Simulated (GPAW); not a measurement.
# Reflectivity of CsBr

CsBr (space group Pm3̄m, No. 221), a = 4.286 Å. The response was computed with PBE in GPAW, with local fields in the random-phase approximation (RPA), on a mesh of 12 × 12 × 12 k-points, with Lorentzian lines of 0.20 eV full width, widened afterwards by a Gaussian of 0.37 eV to dampen the ripples of the k-mesh. The curve follows from the dielectric function.

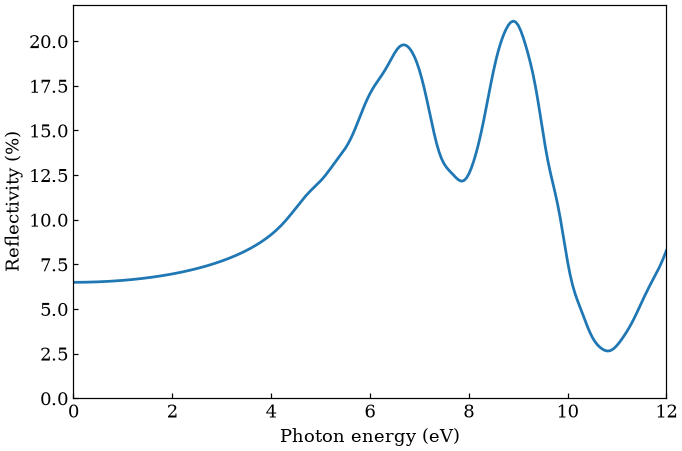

At normal incidence a surface in air reflects 7.0 % of light of 2.0 eV. In the range shown reflectivity peaks at 8.9 eV with 21 %.

Small bumps, above all near the onset, can be left over from the k-mesh. Excitons, which would raise the index near the gap, are left out. Since PBE tends to underestimate gaps, a measured index is probably lower.

Wall times in the study that this comes from, which may hold more runs than are used here (GPAW, PBE, CsBr, 2 atoms, cutoff 450 eV), all on 1 thread of Intel Xeon 6975P-C (Granite Rapids), shared host:

| run | k-mesh | local-field cutoff | wall time |
| --- | --- | --- | --- |
| SCF | 5×5×5 | – | 2.5 s |
| states at fixed density | 12×12×12 | – | 84 s |
| dielectric function | 12×12×12 | 60 eV | 11 s |

Each time is that of one step. Some steps read the files of earlier runs, which need not all be listed here.
